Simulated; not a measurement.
## Charge state +1 of F_Br in CsBr (Pm-3m)

How does the lattice of CsBr (Pm-3m) respond to F_Br at charge +1, and which states lie at the filling edge? The model is a cell of 54 host atoms with 1 Br taken out and 1 F put in.

Program: an electronic-structure code. Level of theory: plane-wave PAW DFT, PBEsol; relaxation and single points of a defect supercell at fixed charge in a uniform background. Results are calculated unless marked as measured.

### Step 1. The starting structure

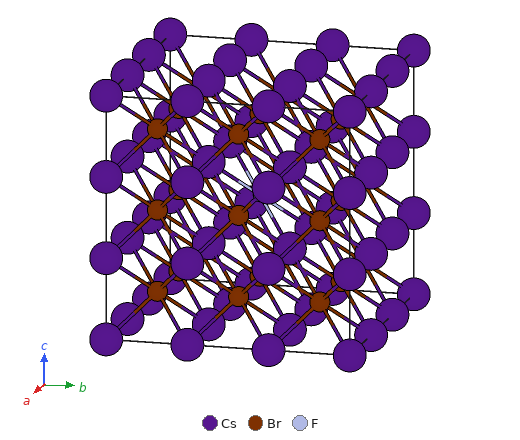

The starting structure, seen slightly off an axis (caesium purple, bromine brown, fluorine light blue). F lies hidden behind other atoms in this view. Some periodic images of atoms are drawn too.

The cell holds 54 atoms: 27 Cs, 26 Br and 1 F. Its edges and angles: a = 12.728 Å, b = 12.728 Å, c = 12.728 Å, α = 90.0°, β = 90.0°, γ = 90.0°. It derives from CsBr (space group Pm-3m). Nearest the centre at fractional (0.500, 0.500, 0.500): F28 at 0.00 Å, Cs53 at 3.67 Å, Cs35 at 3.67 Å, Cs51 at 3.67 Å, Cs47 at 3.67 Å, Cs29 at 3.67 Å, Cs33 at 3.67 Å, Cs45 at 3.67 Å. The cell carries charge +1.

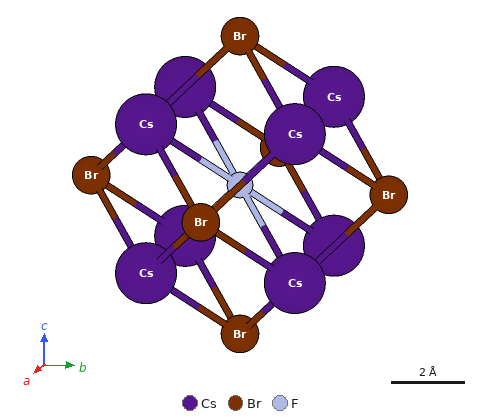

The atoms within 5 Å of the centre.

Structure file:

```xyz
54
Lattice="12.7279 0.0000 0.0000 0.0000 12.7279 0.0000 0.0000 0.0000 12.7279" Properties=species:S:1:pos:R:3 pbc="T T T"
Cs    0.0000    0.0000    0.0000
Br    2.1213    2.1213    2.1213
Cs    0.0000    0.0000    4.2426
Br    2.1213    2.1213    6.3640
Cs    0.0000    0.0000    8.4853
Br    2.1213    2.1213   10.6066
Cs    0.0000    4.2426    0.0000
Br    2.1213    6.3640    2.1213
Cs    0.0000    4.2426    4.2426
Br    2.1213    6.3640    6.3640
Cs    0.0000    4.2426    8.4853
Br    2.1213    6.3640   10.6066
Cs    0.0000    8.4853    0.0000
Br    2.1213   10.6066    2.1213
Cs    0.0000    8.4853    4.2426
Br    2.1213   10.6066    6.3640
Cs    0.0000    8.4853    8.4853
Br    2.1213   10.6066   10.6066
Cs    4.2426    0.0000    0.0000
Br    6.3640    2.1213    2.1213
Cs    4.2426    0.0000    4.2426
Br    6.3640    2.1213    6.3640
Cs    4.2426    0.0000    8.4853
Br    6.3640    2.1213   10.6066
Cs    4.2426    4.2426    0.0000
Br    6.3640    6.3640    2.1213
Cs    4.2426    4.2426    4.2426
F     6.3640    6.3640    6.3640
Cs    4.2426    4.2426    8.4853
Br    6.3640    6.3640   10.6066
Cs    4.2426    8.4853    0.0000
Br    6.3640   10.6066    2.1213
Cs    4.2426    8.4853    4.2426
Br    6.3640   10.6066    6.3640
Cs    4.2426    8.4853    8.4853
Br    6.3640   10.6066   10.6066
Cs    8.4853    0.0000    0.0000
Br   10.6066    2.1213    2.1213
Cs    8.4853    0.0000    4.2426
Br   10.6066    2.1213    6.3640
Cs    8.4853    0.0000    8.4853
Br   10.6066    2.1213   10.6066
Cs    8.4853    4.2426    0.0000
Br   10.6066    6.3640    2.1213
Cs    8.4853    4.2426    4.2426
Br   10.6066    6.3640    6.3640
Cs    8.4853    4.2426    8.4853
Br   10.6066    6.3640   10.6066
Cs    8.4853    8.4853    0.0000
Br   10.6066   10.6066    2.1213
Cs    8.4853    8.4853    4.2426
Br   10.6066   10.6066    6.3640
Cs    8.4853    8.4853    8.4853
Br   10.6066   10.6066   10.6066
```

Known beforehand: the electronic dielectric constant, 2.98, and the static one, 12.13, from a response run on this crystal (DFPT, PBEsol) at that run's own cell.

The cell's shortest repeat is 12.7 Å.

The run is spin-polarised, with the moment locked to 1 μB.

### Step 2. Relaxing the atoms, PBEsol

Random displacements of about 0.05 Å break the site symmetry at the start, so that the relaxation can reach a distorted minimum if there is one. Forces are taken at one point at (¼, ¼, ¼). The cell holds 1 electron fewer than the neutral one, with a uniform background that keeps it neutral on the whole. The electron count is odd, so at least one spin is unpaired; this run locks the moment at 1 μB.

qp1_M1.relax/input.yaml reads:

```yaml
crystal:
  lattice:
    - [4.24264393, 0.0, 0.0]
    - [0.0, 4.24264393, 0.0]
    - [0.0, 0.0, 4.24264393]
  atoms:
    - { symbol: Cs, position: [0.0, 0.0, 0.0] }
    - { symbol: Br, position: [0.5, 0.5, 0.5] }
  supercell: [3, 3, 3]
  defects: [{ substitution: { at: 27, symbol: F } }]
total_charge: 1
basis:
  ecutwfc: 420
  xc_grid: 2
hamiltonian:
  xc: pbesol
  pseudopotentials: { kind: paw, paw: { folder: soft_1 }, xc_functional: pbe }
kpoints:
  mp_grid: { grid: [1, 1, 1], shift: [0.25, 0.25, 0.25] }
magnetization:
  spin_polarized: true
  initial_magnetization: 1
  spin_locking: { lock_magnetization: hard }
scf:
  occupations: { method: fixed }
  max_iter: 100
output:
  forces: true
  charged_corrections: { epsilon: 2.98, static_epsilon: 12.13 }
relax:
  f_tol: 0.02
  max_steps: 80
  random_displacement: { amplitude: 0.05, seed: 8109 }
checkpoint:
  write: "../qp1_M1.relax.run"
  compress: false
  write_wavefunctions: true
  write_every: 100000
```

The run is started by

```sh
$ dft run input.yaml --threads 4 --pin off --max-ram 15073MiB --backend cpu --events-out ev --progress --plain --runs-dir out
```

Numbers of over 12 decimals in the logs are rounded to 6 here.

The program printed:

```text
[... repeated set-up lines and file paths are left out, and long positions are rounded to six places ...]
Engine: dft, aarch64-unknown-linux-gnu
Pseudopotentials: kind: paw
Pseudopotential: Cs, paw, valence charge 9, recommended cutoff 420 eV (normal), soft_1/Cs.paw
Pseudopotential: Br, paw, valence charge 7, recommended cutoff 420 eV (normal), soft_1/Br.paw
Pseudopotential: F, paw, valence charge 7, recommended cutoff 420 eV (normal), soft_1/F.paw
Functional definition: PBEsol
  exchange = pbesol_x
  correlation = pbesol_c
Crystal: 54 atoms, lattice volume = 2061.928 Å³
Basis set: ecut = 420 eV, 40339 PW (Γ), exchange–correlation on 180×180×180 points (8 copies of the dense FFT grid, shifted against one another)
Bands: 270, of which v1, the nominal top of the filled ones, is band 216 counted from 1 (215 counted from 0)
Symmetry: 1 space group operations
k-points: 1
Non-local potential: Cs, projectors of the file, l = 0: 3, l = 1: 2, l = 2: 2, l = 3: 2
Non-local potential: Br, projectors of the file, l = 0: 2, l = 1: 2, l = 2: 2
Non-local potential: F, projectors of the file, l = 0: 2, l = 1: 2, l = 2: 1
PAW form: soft (Blöchl's): semilocal exchange-correlation on the pseudo side does not see the compensation charge
PAW frozen core: Cs, regenerated for the run's functional, and the local potential with it (the file was generated under x = pbe(κ = 0.804, μ = 0.219515), c = pbe(β = 0.066725))
PAW frozen core: Br, regenerated for the run's functional, and the local potential with it (the file was generated under x = pbe(κ = 0.804, μ = 0.219515), c = pbe(β = 0.066725))
PAW frozen core: F, regenerated for the run's functional, and the local potential with it (the file was generated under x = pbe(κ = 0.804, μ = 0.219515), c = pbe(β = 0.066725))
PAW one-centre angular grid: Cs, 194 points (default); XC on 64 Gauss nodes
PAW one-centre angular grid: Br, 110 points (default); XC on 64 Gauss nodes
PAW one-centre angular grid: F, 110 points (default); XC on 64 Gauss nodes
Initial density: superposition of atomic densities (chi_scale 0.1, normalization cell, long waves kept (reshape's long-wave potential 0.23 eV rms))
Starting moments: Σ|m| = 1 μB on 54 of 54 sites
Initial wavefunctions: pseudopotential atomic-orbital guess
Functional: x = pbesol(κ = 0.804, μ = 0.123457), c = pbesol(β = 0.046)
SCF iter   1: F=—  HF=-222918.293916 eV  |F-HF|=—  |Δ(HF+E_count)|=         —  Δρ=5.32e-2 (↑5.32e-2 ↓5.29e-2)  dr2=4.39e2  dr2_m=2.37e-3  M=1.000 μB ∫|m|=1.001 μB  β_m=0.30  ethr=3.10e-3  ⟨swp⟩=24.0  Hψ=4819  notcnv=0  defer=100
preconditioner: auto → Resta (q_TF=auto, 2.102 Å⁻¹)  ε∞=3.2  [insulator: Δε(μ)=0.109 eV  Ē_g=9.952 eV  n_scr=340 (ndim 8)  ℏωp=14.7 eV  f_vac=0.001  ε∞_Penn≈3.2]
[...]
Absolute magnetization: 1.0318 μB (∫|ρ↑−ρ↓|, with the PAW one-centre terms)
Spin contamination: 0.0002 ħ² per cell (⟨S²⟩ above its minimum at these occupations)
Per-site moments (μB) at R_I (Å): [(0.0010274, 1.516093), (0.035128, 1.493511), (0.00119221, 1.506159), [... 51 left out ...]
Free energy (F): -222866.550039 eV
Harris-Foulkes:  -222866.550039 eV  (|F-HF|=2.68e-9)
Internal energy: -222866.550039 eV  (E = F + TS)
E sigma→0 (E₀):  -222866.550039 eV
Fermi energy:    3.086190 (↑ 3.055967, ↓ 3.086190) eV
--- Per-component energies (eV) ---
  E_band       = -1512.678322
  E_kinetic    = 7526.724418
  E_local      = -10802.856445  (includes V_loc(G=0)·N_el)
  E_nonlocal   = 2077.061436
  E_hartree    = 3395.289523
  E_xc         = -9970.182549
  E_vxc        = -6670.105281  (∫ρ·V_xc dr)
  E_paw        = -193574.254246  (= ΣΔE_a)
  E_vpaw       = -434.081312  (= ΣTr[D̂ρ^β])
  E_aug_tail   = 0.000563  (compensation charges beyond the density's cutoff)
  E_ewald      = -21524.666654
  E_core_change = 6.333914  (= ΣΔE_core)
  E_smearing   = -0.000000  (= −TS)
  E_closure    = 0.000000  (closes the sum)
  E_deformation_potential = 11.696541  (in the stress; not in F)
  Σ components = -222866.550039   (vs F -222866.550039, Δ=0.00e0)
--- Forces (eV/Å), atoms counted from 1 ---
  atom   1  Cs     0.00647769    -0.00242574    -0.02374540
  atom   2  Br    -0.04923728     0.02505779    -0.02120797
  [... 24 atoms left out ...]
  atom  27  Cs     0.03492358     0.06269052     0.07940134
  atom  28  F      0.02956735     0.00713491    -0.01756000
  atom  29  Cs     0.07038543     0.07317237    -0.04131245
  [... 3 atoms left out ...]
  atom  33  Cs     0.08130394    -0.05076202     0.06102881
  atom  34  Br    -0.03444928    -0.03865057    -0.00096870
  atom  35  Cs     0.07099734    -0.05914195    -0.04094868
  [... 9 atoms left out ...]
  atom  45  Cs    -0.01753384     0.08205120     0.06519132
  [... 1 atom left out ...]
  atom  47  Cs    -0.04284495     0.02817461    -0.06986098
  [... 3 atoms left out ...]
  atom  51  Cs    -0.05302701    -0.06185861     0.07060923
  [... 1 atom left out ...]
  atom  53  Cs    -0.05304547    -0.05831989    -0.03604735
  [... 1 atom left out ...]
  max |Σ_I F_I| component: 3.57e-6 eV/Å
--- Charged-cell corrections in eV (Makov–Payne, q = +1.000 e, ε = 12.130) ---
  F (periodic)     = -222866.550039  (uncorrected; the corrections below are reported, never added to it)
  E_corr1          = +0.132315  (monopole, q²α_M/2εL)
  F Makov-Payne    = -222866.417724  (F + E_corr1; no measured alignment; for a localised charge, not one spread in a band: unchecked)
  no potential alignment in this run, which stands beside a crystal: run the host's input off dft write-host-input, and read the two finished runs by dft place-levels (neither reads a slab, a wire or a sheet, whose cell leaves a vacuum)
--- Band table (eV) ---
  k-point 0 ↑: bands = ["-16.5165", "-16.4891", "-16.4828", "-16.4810", [... 262 left out ...] "10.1337", "10.1520", "10.1563", "10.1678"]
  k-point 0 ↓: bands = ["-16.5156", "-16.4883", "-16.4821", "-16.4803", [... 262 left out ...] "10.1306", "10.1398", "10.1572", "10.1630"]
End of that report.
Error: did not converge after 100 iterations: dr2 = 1.32e-2 (threshold 4.21e-7), under the density mixer `msr1`, which `scf.mixing.algorithm: auto` chose by the deck's other keys (type `scf.mixing.algorithm: msr1` to keep it); [...]
[key lines of the parts left out:]
Magnetization: 1.0000 μB (216.0000 up, 215.0000 down)
```

Elapsed: 14 min, on 4 threads of Arm Neoverse V1, shared host; peak memory 4.8 GiB.

No converged result was reached; the numbers in the log don't describe the system.

The program's message: “Error: did not converge after 100 iterations: dr2 = 1.32e-2 (threshold 4.21e-7), under the density mixer `msr1`, which `scf.mixing.algorithm: auto` chose by the deck's other keys (type `scf.mixing.alg …”

[end of part 1 of 3]

[Logs are printed without paths, hosts, clocks, repeated set-up lines and the standing remarks that a program may print on its own settings, such as how far it seeks lower states.]

[Hosts, paths, dates, database ids (printed as entryN), source tags and the programs' standing remarks are cut or masked in the printed files.]

[A defect's name tells the site on which it was built; relaxed atoms can leave that site.]

[For some hosts the program warned that the k-mesh of the response run may be too coarse for force constants and the static dielectric constant; such warnings are not shown here.]
